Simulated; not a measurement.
## BeH2 (Ibam): Se_H, q = +1

Wanted: the geometry of Se_H at charge +1 in BeH2 (Ibam), and the states that it brings. We take a cell of 72 host atoms with 1 H taken out and 1 Se put in.

Calculated with an electronic-structure code; plane-wave PAW DFT, PBEsol; relaxation and single points of a defect supercell at fixed charge in a uniform background.

## (1) The starting structure

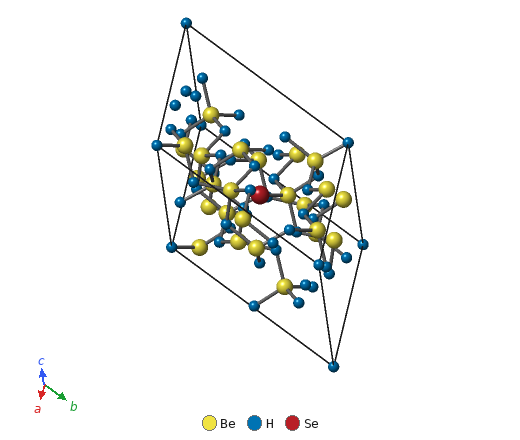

The starting structure, seen slightly off an axis (beryllium yellow, hydrogen blue, selenium red). Bonds to atoms that aren't drawn are left out. Some periodic images of atoms are drawn too.

The cell holds 72 atoms: 24 Be, 47 H and 1 Se. Its edges and angles: a = 11.555 Å, b = 8.530 Å, c = 9.625 Å, α = 78.8°, β = 46.4°, γ = 54.8°. It derives from BeH2 (space group Ibam). Nearest the centre at fractional (0.539, 0.461, 0.280): Se55 at 0.00 Å, Be23 at 1.44 Å, Be14 at 1.44 Å, H70 at 2.33 Å, H66 at 2.33 Å, H43 at 2.34 Å, H41 at 2.34 Å, H35 at 2.38 Å. The cell carries charge +1.

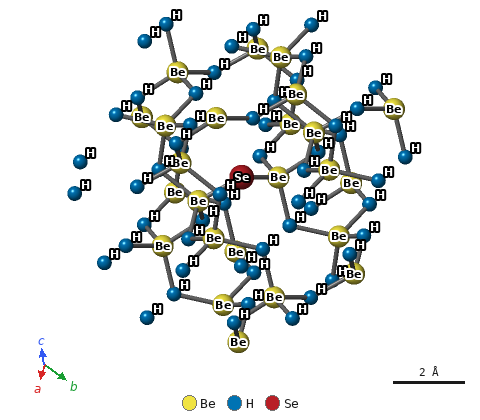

The atoms within 5 Å of the centre. Bonds to atoms that aren't drawn are left out.

The host's dielectric constants go in as inputs: (3.63, 3.74, 3.59) for the electrons alone, (4.37, 5.16, 5.26) with the ions, from a response run on this crystal (DFPT, PBEsol) at that run's own cell.

The cell's shortest repeat is 8.0 Å.

## (2) Relaxing the atoms, PBEsol

Each atom starts 0.05 Å or so off its site in a random direction: a symmetric start keeps its symmetry, and would miss off-centre moves and Jahn–Teller distortions. Forces are taken at one point at (¼, ¼, ¼). The cell holds 1 electron fewer than the neutral one, with a uniform background that keeps it neutral on the whole.

Input file qp1.relax/input.yaml:

```yaml
crystal:
  lattice:
    - [0.0, 8.75735955, 7.53777216]
    - [3.99332615, 0.0, 7.53777216]
    - [3.99332615, 8.75735955, 0.0]
  atoms:
    - { symbol: Be, position: [0.125, 0.625, 0.375] }
    - { symbol: Be, position: [0.375, 0.875, 0.625] }
    - { symbol: Be, position: [0.625, 0.125, 0.875] }
    - { symbol: Be, position: [0.875, 0.375, 0.125] }
    - { symbol: Be, position: [0.125, 0.625, 0.875] }
    - { symbol: Be, position: [0.375, 0.875, 0.125] }
    - { symbol: Be, position: [0.625, 0.125, 0.375] }
    - { symbol: Be, position: [0.875, 0.375, 0.625] }
    - { symbol: Be, position: [0.02468412, 0.47531588, 0.64340939] }
    - { symbol: Be, position: [0.27468412, 0.72531588, 0.89340939] }
    - { symbol: Be, position: [0.52468412, 0.97531588, 0.14340939] }
    - { symbol: Be, position: [0.77468412, 0.22531588, 0.39340939] }
    - { symbol: Be, position: [0.14340939, 0.35659061, 0.02468412] }
    - { symbol: Be, position: [0.39340939, 0.60659061, 0.27468412] }
    - { symbol: Be, position: [0.64340939, 0.85659061, 0.52468412] }
    - { symbol: Be, position: [0.89340939, 0.10659061, 0.77468412] }
    - { symbol: Be, position: [0.10659061, 0.89340939, 0.22531588] }
    - { symbol: Be, position: [0.35659061, 0.14340939, 0.47531588] }
    - { symbol: Be, position: [0.60659061, 0.39340939, 0.72531588] }
    - { symbol: Be, position: [0.85659061, 0.64340939, 0.97531588] }
    - { symbol: Be, position: [0.22531588, 0.77468412, 0.60659061] }
    - { symbol: Be, position: [0.47531588, 0.02468412, 0.85659061] }
    - { symbol: Be, position: [0.72531588, 0.27468412, 0.10659061] }
    - { symbol: Be, position: [0.97531588, 0.52468412, 0.35659061] }
    - { symbol: H, position: [0.16190418, 0.99209117, 0.24854513] }
    - { symbol: H, position: [0.41190418, 0.24209117, 0.49854513] }
    - { symbol: H, position: [0.66190418, 0.49209117, 0.74854513] }
    - { symbol: H, position: [0.91190418, 0.74209117, 0.99854513] }
    - { symbol: H, position: [0.00790883, 0.83809582, 0.40254049] }
    - { symbol: H, position: [0.25790883, 0.08809582, 0.65254049] }
    - { symbol: H, position: [0.50790883, 0.33809582, 0.90254049] }
    - { symbol: H, position: [0.75790883, 0.58809582, 0.15254049] }
    - { symbol: H, position: [0.24854513, 0.59745951, 0.66190418] }
    - { symbol: H, position: [0.49854513, 0.84745951, 0.91190418] }
    - { symbol: H, position: [0.74854513, 0.09745951, 0.16190418] }
    - { symbol: H, position: [0.99854513, 0.34745951, 0.41190418] }
    - { symbol: H, position: [0.09745951, 0.74854513, 0.99209117] }
    - { symbol: H, position: [0.34745951, 0.99854513, 0.24209117] }
    - { symbol: H, position: [0.59745951, 0.24854513, 0.49209117] }
    - { symbol: H, position: [0.84745951, 0.49854513, 0.74209117] }
    - { symbol: H, position: [0.21958051, 0.78041949, 0.46069034] }
    - { symbol: H, position: [0.46958051, 0.03041949, 0.71069034] }
    - { symbol: H, position: [0.71958051, 0.28041949, 0.96069034] }
    - { symbol: H, position: [0.96958051, 0.53041949, 0.21069034] }
    - { symbol: H, position: [0.21069034, 0.28930966, 0.46958051] }
    - { symbol: H, position: [0.46069034, 0.53930966, 0.71958051] }
    - { symbol: H, position: [0.71069034, 0.78930966, 0.96958051] }
    - { symbol: H, position: [0.96069034, 0.03930966, 0.21958051] }
    - { symbol: H, position: [0.03041949, 0.46958051, 0.78930966] }
    - { symbol: H, position: [0.28041949, 0.71958051, 0.03930966] }
    - { symbol: H, position: [0.53041949, 0.96958051, 0.28930966] }
    - { symbol: H, position: [0.78041949, 0.21958051, 0.53930966] }
    - { symbol: H, position: [0.03930966, 0.96069034, 0.78041949] }
    - { symbol: H, position: [0.28930966, 0.21069034, 0.03041949] }
    - { symbol: Se, position: [0.53930966, 0.46069034, 0.28041949] }
    - { symbol: H, position: [0.78930966, 0.71069034, 0.53041949] }
    - { symbol: H, position: [0.15254049, 0.50145487, 0.25790883] }
    - { symbol: H, position: [0.40254049, 0.75145487, 0.50790883] }
    - { symbol: H, position: [0.65254049, 0.00145487, 0.75790883] }
    - { symbol: H, position: [0.90254049, 0.25145487, 0.00790883] }
    - { symbol: H, position: [0.00145487, 0.65254049, 0.58809582] }
    - { symbol: H, position: [0.25145487, 0.90254049, 0.83809582] }
    - { symbol: H, position: [0.50145487, 0.15254049, 0.08809582] }
    - { symbol: H, position: [0.75145487, 0.40254049, 0.33809582] }
    - { symbol: H, position: [0.24209117, 0.41190418, 0.84745951] }
    - { symbol: H, position: [0.49209117, 0.66190418, 0.09745951] }
    - { symbol: H, position: [0.74209117, 0.91190418, 0.34745951] }
    - { symbol: H, position: [0.99209117, 0.16190418, 0.59745951] }
    - { symbol: H, position: [0.08809582, 0.25790883, 0.00145487] }
    - { symbol: H, position: [0.33809582, 0.50790883, 0.25145487] }
    - { symbol: H, position: [0.58809582, 0.75790883, 0.50145487] }
    - { symbol: H, position: [0.83809582, 0.00790883, 0.75145487] }
  host:
    repeats: [1, 1, 1]
    atoms:
      - { symbol: Be, position: [0.125, 0.625, 0.375] }
      - { symbol: Be, position: [0.375, 0.875, 0.625] }
      # ... 70 more atoms of the perfect host
total_charge: 1
basis:
  ecutwfc: 420
  xc_grid: 2
hamiltonian:
  xc: pbesol
kpoints:
  mp_grid: { grid: [1, 1, 1], shift: [0.25, 0.25, 0.25] }
scf:
  occupations: { method: fixed }
  max_iter: 100
output:
  forces: true
  charged_corrections:
    epsilon: [3.63, 3.74, 3.59]
    static_epsilon: [4.37, 5.16, 5.26]
    defect_position: [0.53931, 0.46069, 0.280419]
relax:
  f_tol: 0.02
  max_steps: 80
  random_displacement: { amplitude: 0.05, seed: 5357 }
checkpoint:
  write: "../qp1.relax.run"
  compress: false
  write_wavefunctions: true
  write_every: 100000
```

Started as:

```sh
dft run input.yaml --threads 4 --pin off --max-ram 7536MiB --backend cpu --events-out ev --progress --plain --runs-dir out
```

Numbers of over 12 decimals in the logs are rounded to 6 here.

Output:

```text
[... repeated set-up lines and file paths are left out, and long positions are rounded to six places ...]
Engine: dft, aarch64-unknown-linux-gnu
Pseudopotentials: kind: paw
Pseudopotential: Be, paw, valence charge 2, recommended cutoff 420 eV (normal), Be.paw
Pseudopotential: H, paw, valence charge 1, recommended cutoff 420 eV (normal), H.paw
Pseudopotential: Se, paw, valence charge 16, recommended cutoff 420 eV (normal), Se.paw
Functional definition: PBEsol
  exchange = pbesol_x
  correlation = pbesol_c
Crystal: 72 atoms, lattice volume = 527.207 Å³
Basis set: ecut = 420 eV, 10305 PW (Γ), exchange–correlation on 160×120×144 points (8 copies of the dense FFT grid, shifted against one another)
Bands: 127, of which v1, the nominal top of the filled ones, is band 55 counted from 1 (54 counted from 0)
Symmetry: 1 space group operations
k-points: 1
Non-local potential: Be, projectors of the file, l = 0: 2, l = 1: 2, l = 2: 1
Non-local potential: H, projectors of the file, l = 0: 2, l = 1: 1
Non-local potential: Se, projectors of the file, l = 0: 2, l = 1: 2, l = 2: 3, l = 3: 1
PAW form: soft (Blöchl's): semilocal exchange-correlation on the pseudo side does not see the compensation charge
PAW frozen core: Be, regenerated for the run's functional, and the local potential with it (the file was generated under x = pbe(κ = 0.804, μ = 0.219515), c = pbe(β = 0.066725))
PAW frozen core: Se, regenerated for the run's functional, and the local potential with it (the file was generated under x = pbe(κ = 0.804, μ = 0.219515), c = pbe(β = 0.066725))
PAW one-centre angular grid: Be, 110 points (default); XC on 64 Gauss nodes
PAW one-centre angular grid: H, 110 points (default); XC on 64 Gauss nodes
PAW one-centre angular grid: Se, 590 points (default); XC on 64 Gauss nodes
Initial density: superposition of atomic densities (neutral atoms scaled as one to the charged cell's electrons: chi_scale 0, normalization atom), corrected by the library's trained network
Initial wavefunctions: pseudopotential atomic-orbital guess
Functional: x = pbesol(κ = 0.804, μ = 0.123457), c = pbesol(β = 0.046)
SCF iter   1: F=—  HF=-8318.824516 eV  |F-HF|=—  |Δ(HF+E_count)|=         —  Δρ=1.47e-2  dr2=1.43e0  ethr=1.77e-3  ⟨swp⟩=6.0  Hψ=499  notcnv=0  defer=68
preconditioner: auto → Resta (q_TF=auto, 2.101 Å⁻¹)  ε∞=2.7  [insulator: Δε(μ)=0.454 eV  Ē_g=12.395 eV  n_scr=78 (ndim 8)  ℏωp=16.2 eV  f_vac=0.000  ε∞_Penn≈2.7]
SCF iter   2: F=—  HF=-8318.392583 eV  |F-HF|=—  |Δ(HF+E_count)|=   4.32e-1  Δρ=6.77e-3  dr2=2.08e-1  ethr=1.30e-3  ⟨swp⟩=2.0  Hψ=189  notcnv=0  defer=68
SCF iter   3: F=—  HF=-8318.326156 eV  |F-HF|=—  |Δ(HF+E_count)|=   6.64e-2  Δρ=3.94e-3  dr2=9.99e-2  ethr=1.89e-4  ⟨swp⟩=3.0  Hψ=117  notcnv=0  defer=70
SCF iter   4: F=—  HF=-8318.342668 eV  |F-HF|=—  |Δ(HF+E_count)|=   1.65e-2  Δρ=7.08e-3  dr2=3.24e-1  ethr=9.08e-5  ⟨swp⟩=3.0  Hψ=112  notcnv=0  defer=70  recentre
SCF iter   5: F=—  HF=-8318.320074 eV  |F-HF|=—  |Δ(HF+E_count)|=   2.26e-2  Δρ=1.40e-3  dr2=1.27e-2  ethr=9.08e-5  ⟨swp⟩=2.0  Hψ=60  notcnv=0  defer=70
SCF iter   6: F=—  HF=-8318.318603 eV  |F-HF|=—  |Δ(HF+E_count)|=   1.47e-3  Δρ=5.04e-4  dr2=1.45e-3  ethr=1.16e-5  ⟨swp⟩=3.0  Hψ=112  notcnv=0  defer=70
SCF iter   7: F=—  HF=-8318.318860 eV  |F-HF|=—  |Δ(HF+E_count)|=   2.57e-4  Δρ=1.67e-4  dr2=1.83e-4  ethr=1.32e-6  ⟨swp⟩=3.0  Hψ=183  notcnv=0  defer=70
SCF iter   8: F=—  HF=-8318.318904 eV  |F-HF|=—  |Δ(HF+E_count)|=   4.39e-5  Δρ=8.66e-5  dr2=5.21e-5  ethr=1.66e-7  ⟨swp⟩=1.0  Hψ=59  notcnv=0  defer=70
SCF iter   9: F=-8318.318906 eV  HF=-8318.318911 eV  |F-HF|=5.38e-6  |Δ(HF+E_count)|=   7.46e-6  Δρ=3.67e-5  dr2=8.72e-6  ethr=9.09e-9  ⟨swp⟩=2.0  Hψ=295  notcnv=0
SCF 1 converged in 9 iterations: F = -8318.318906 eV  dr2 = 8.72e-6
  greatest PAW one-centre occupation: 1.000 electrons in one spin orbital (limit 2), on the Se atom at site 54 (counted from 0), in its partial waves of l = 2
relax step   1: F+E_penalty+E_count = -8318.31890565 eV  Δ(F+E_penalty+E_count) = +0.000e0 eV  max|allowed force component| = 2.227e1 eV/Å  Δτ_max = 0.0000 Å  (9 SCF iters, dr2 threshold 1.00e-5 eV, accepted)
[...]
relax step   2: F+E_penalty+E_count = -8325.43441480 eV  Δ(F+E_penalty+E_count) = -7.116e0 eV  max|allowed force component| = 9.872e0 eV/Å  Δτ_max = 0.1996 Å  (8 SCF iters, dr2 threshold 1.00e-4 eV, accepted)
relax step   3: F+E_penalty+E_count = -8328.32457430 eV  Δ(F+E_penalty+E_count) = -2.890e0 eV  max|allowed force component| = 3.256e0 eV/Å  Δτ_max = 0.1966 Å  (7 SCF iters, dr2 threshold 1.00e-4 eV, accepted)
relax step   4: F+E_penalty+E_count = -8329.09856853 eV  Δ(F+E_penalty+E_count) = -7.740e-1 eV  max|allowed force component| = 9.540e-1 eV/Å  Δτ_max = 0.1942 Å  (6 SCF iters, dr2 threshold 1.00e-4 eV, accepted)
relax step   5: F+E_penalty+E_count = -8329.35075151 eV  Δ(F+E_penalty+E_count) = -2.522e-1 eV  max|allowed force component| = 3.328e-1 eV/Å  Δτ_max = 0.1903 Å  (6 SCF iters, dr2 threshold 7.81e-5 eV, accepted)
relax step   6: F+E_penalty+E_count = -8329.51011913 eV  Δ(F+E_penalty+E_count) = -1.594e-1 eV  max|allowed force component| = 4.451e-1 eV/Å  Δτ_max = 0.1949 Å  (6 SCF iters, dr2 threshold 9.51e-6 eV, accepted)
[...]
relax step  24: F+E_penalty+E_count = -8331.80271298 eV  Δ(F+E_penalty+E_count) = -1.192e-2 eV  max|allowed force component| = 1.039e-1 eV/Å  Δτ_max = 0.0642 Å  (4 SCF iters, dr2 threshold 3.18e-5 eV, accepted)
relax step  25: F+E_penalty+E_count = -8331.78239467 eV  Δ(F+E_penalty+E_count) = +2.032e-2 eV  max|allowed force component| = 1.491e-1 eV/Å  Δτ_max = 0.2000 Å  (6 SCF iters, dr2 threshold 1.60e-6 eV, rejected (line search))
relax step  26: F+E_penalty+E_count = -8331.81152460 eV  Δ(F+E_penalty+E_count) = -8.812e-3 eV  max|allowed force component| = 2.719e-2 eV/Å  Δτ_max = 0.0949 Å  (7 SCF iters, accepted)
relax step  27: F+E_penalty+E_count = -8331.81291138 eV  Δ(F+E_penalty+E_count) = -1.387e-3 eV  max|allowed force component| = 3.155e-2 eV/Å  Δτ_max = 0.0550 Å  (6 SCF iters, accepted)
relax step  28: F+E_penalty+E_count = -8331.81404962 eV  Δ(F+E_penalty+E_count) = -1.138e-3 eV  max|allowed force component| = 3.632e-2 eV/Å  Δτ_max = 0.0146 Å  (5 SCF iters, accepted)
relax step  29: F+E_penalty+E_count = -8331.81799371 eV  Δ(F+E_penalty+E_count) = -3.944e-3 eV  max|allowed force component| = 1.291e-1 eV/Å  Δτ_max = 0.1141 Å  (6 SCF iters, dr2 threshold 1.32e-6 eV, accepted)
relax step  30: F+E_penalty+E_count = -8331.81889672 eV  Δ(F+E_penalty+E_count) = -9.030e-4 eV  max|allowed force component| = 9.224e-2 eV/Å  Δτ_max = 0.0484 Å  (4 SCF iters, dr2 threshold 1.67e-5 eV, accepted)
relax step  31: F+E_penalty+E_count = -8331.82193793 eV  Δ(F+E_penalty+E_count) = -3.041e-3 eV  max|allowed force component| = 2.025e-2 eV/Å  Δτ_max = 0.0338 Å  (4 SCF iters, dr2 threshold 4.34e-6 eV, accepted)
[...]
relax step  32: F+E_penalty+E_count = -8331.82229739 eV  Δ(F+E_penalty+E_count) = -3.595e-4 eV  max|allowed force component| = 1.703e-2 eV/Å  Δτ_max = 0.0129 Å  (5 SCF iters, accepted)
NSCF: frozen V_eff on 1 k-points
the band table was solved once a step of the walk had ended and its energy, with any forces and stress, was formed, with the checks that follow a solve (805 applications of the Hamiltonian). They found nothing against the state; [...]
SCF converged after 5 iterations
Free energy (F): -8331.822297 eV
Harris-Foulkes:  -8331.822297 eV  (|F-HF|=6.34e-9)
Internal energy: -8331.822297 eV  (E = F + TS)
E sigma→0 (E₀):  -8331.822297 eV
Fermi energy:    0.152983 eV
--- Per-component energies (eV) ---
  E_band       = -766.123479
  E_kinetic    = 1233.280103
  E_local      = -4628.570224  (includes V_loc(G=0)·N_el)
  E_nonlocal   = -410.256190
  E_hartree    = 1999.313948
  E_xc         = -971.093511
  E_vxc        = -1114.353672  (∫ρ·V_xc dr)
  E_paw        = -3264.962220  (= ΣΔE_a)
  E_vpaw       = 155.213837  (= ΣTr[D̂ρ^β])
  E_aug_tail   = -0.060502  (compensation charges beyond the density's cutoff)
  E_ewald      = -2290.710904
  E_core_change = 1.237202  (= ΣΔE_core)
  E_smearing   = -0.000000  (= −TS)
  E_closure    = -0.000000  (closes the sum)
  E_deformation_potential = 9.660398  (in the stress; not in F)
  Σ components = -8331.822297   (vs F -8331.822297, Δ=0.00e0)
--- Forces (eV/Å), atoms counted from 1 ---
  atom   1  Be    -0.00123681    -0.00236307    -0.00129632
  atom   2  Be     0.00024260    -0.00072997     0.00261642
  [... 11 atoms left out ...]
  atom  14  Be    -0.00103385     0.00207970     0.00095783
  [... 8 atoms left out ...]
  atom  23  Be     0.00086681    -0.00335874     0.00230578
  [... 11 atoms left out ...]
  atom  35  H      0.00064498    -0.00065379    -0.00154055
  [... 5 atoms left out ...]
  atom  41  H     -0.00006208     0.00004183     0.00021191
  [... 1 atom left out ...]
  atom  43  H      0.00277742     0.00117669     0.00208205
  [... 11 atoms left out ...]
  atom  55  Se    -0.01391850    -0.01702999    -0.01254297
  [... 2 atoms left out ...]
  atom  58  H     -0.00109618    -0.00082478     0.00088471
  [... 1 atom left out ...]
  atom  60  H     -0.00232028    -0.00061070    -0.00076486
  [... 5 atoms left out ...]
  atom  66  H     -0.00113235     0.00009112     0.00152732
  [... 3 atoms left out ...]
  atom  70  H     -0.00116455    -0.00234144    -0.00041546
  [... 2 atoms left out ...]
  max |Σ_I F_I| component: 1.48e-5 eV/Å
--- Charged-cell corrections in eV (Makov–Payne, q = +1.000 e, ε = [4.370, 5.160, 5.260]) ---
  F (periodic)     = -8331.822297  (uncorrected; the corrections below are reported, never added to it)
  E_corr1          = +0.519439  (monopole, q²α_M/2ε̄L, of the cell on which ε is isotropic)
  F Makov-Payne    = -8331.302858  (F + E_corr1; no measured alignment; for a localised charge, not one spread in a band: unchecked)
  no potential alignment in this run, which stands beside a crystal: run the host's input off dft write-host-input, and read the two finished runs by dft place-levels (neither reads a slab, a wire or a sheet, whose cell leaves a vacuum)
--- Band table (eV) ---
  k-point 0: bands = ["-45.9820", "-45.9359", "-45.9315", "-45.8480", [... 119 left out ...] "12.8083", "12.9821", "13.0227", "13.1353"]
--- Relaxed structure (32 steps of the walk, 31 accepted, 0 SCFs on fresh bases) ---
  F+E_penalty+E_count = -8331.82229739 eV   max|allowed force component| = 1.703e-2 eV/Å
  atoms:
    - { symbol: Be, position: [0.093948, 0.648052, 0.377588] }
    - { symbol: Be, position: [0.369694, 0.892200, 0.639730] }
    [... 11 atoms left out ...]
    - { symbol: Be, position: [0.344694, 0.636995, 0.310257] }
    [... 8 atoms left out ...]
    - { symbol: Be, position: [0.765582, 0.229630, 0.088639] }
    [... 11 atoms left out ...]
    - { symbol: H, position: [0.869587, 0.043948, 0.116254] }
    [... 5 atoms left out ...]
    - { symbol: H, position: [0.179050, 0.802038, 0.500964] }
    [... 1 atom left out ...]
    - { symbol: H, position: [0.708497, 0.271535, 0.981882] }
    [... 11 atoms left out ...]
    - { symbol: Se, position: [0.438164, 0.355354, 0.398358] }
    [... 2 atoms left out ...]
    - { symbol: H, position: [0.351208, 0.853414, 0.510179] }
    [... 1 atom left out ...]
    - { symbol: H, position: [0.864659, 0.316295, 0.009892] }
    [... 5 atoms left out ...]
    - { symbol: H, position: [0.503854, 0.649202, 0.136279] }
    [... 3 atoms left out ...]
    - { symbol: H, position: [0.299648, 0.573997, 0.236926] }
    [... 2 atoms left out ...]
```

Run time: 2.3 min. Hardware: 4 threads of Arm Neoverse N1, shared host; peak memory 0.81 GiB; 8.3 min of CPU time.

(Continued in part 2 of 2.)

[Logs are printed without paths, hosts, clocks, repeated set-up lines and the standing remarks that a program may print on its own settings, such as how far it seeks lower states.]

[Hosts, paths, dates, database ids (printed as entryN), source tags and the programs' standing remarks are cut or masked in the printed files.]

[A defect's name tells the site on which it was built; relaxed atoms can leave that site.]

[For some hosts the program warned that the k-mesh of the response run may be too coarse for force constants and the static dielectric constant; such warnings are not shown here.]
